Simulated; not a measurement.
# Structure of TlCl

TlCl (space group Fm3̄m, No. 225); a = 6.197 Å. Cell and atoms were relaxed with LDA.

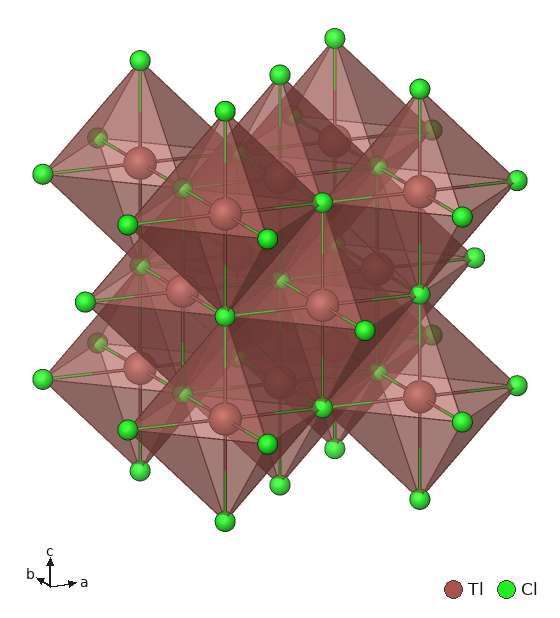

The Tl atoms sit inside the shaded polyhedra. Thin lines mark the conventional cell. Atoms beyond the cell are drawn where they complete the neighbours of those inside.

Each Tl has six Cl neighbours, 3.10 Å away, at the corners of a regular octahedron. The TlCl₆ octahedra share edges and corners with one another. Each Cl is bound to six Tl. Taken together, the bonds run through the whole crystal in three dimensions.

With 4 formula units in a cell of 238.0 Å³ the density is 6.69 g/cm³. TlCl normally takes another structure (Pm3̄m).

Measured cost: 1 s on 4 threads of Intel Xeon Platinum 8488C (Sapphire Rapids), shared host (cell relaxation, LDA, TlCl, 2 atoms, k-mesh 8×8×8, cutoff 420 eV).
